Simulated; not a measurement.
# Which axis? Three views of MgCdTe₂

MgCdTe₂ in the tetragonal space group P4̄m2, a = 4.580 Å and c = 6.436 Å. Cell and atoms were relaxed with PBEsol.

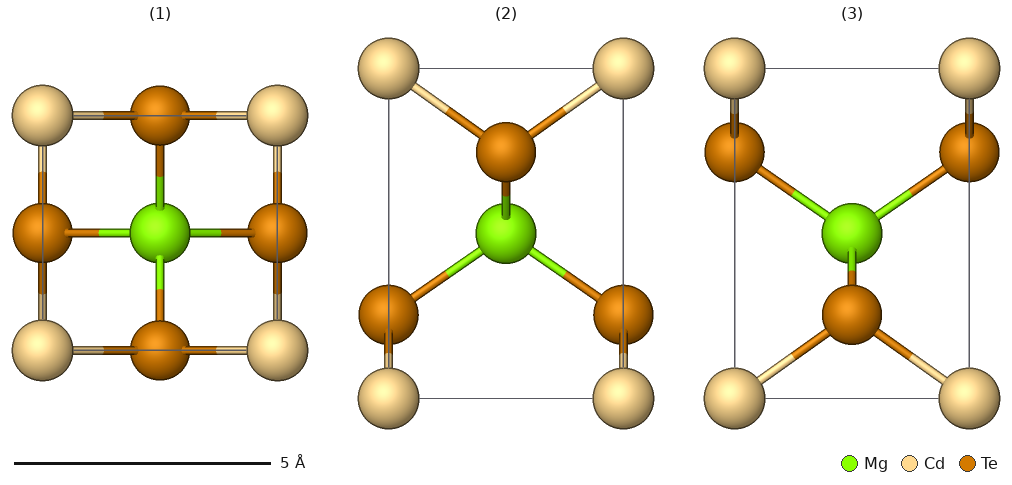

**Which panel looks down c?** Panel (1). Down c the outline of a tetragonal cell is a square, 4.58 Å on a side. The other two show rectangles of 4.58 by 6.44 Å.

Atoms that lie behind one another merge in such a view: the 13 balls drawn show at 8 places down a, 8 places down b and 9 places down c.

The run says nothing on whether this crystal structure is the stable one.

Measured cost: 9.1 s on 2 threads of AMD EPYC 9R45 (Zen 5), shared host (cell relaxation, PBEsol, MgCdTe2, 4 atoms, k-mesh 6×6×4, cutoff 420 eV).
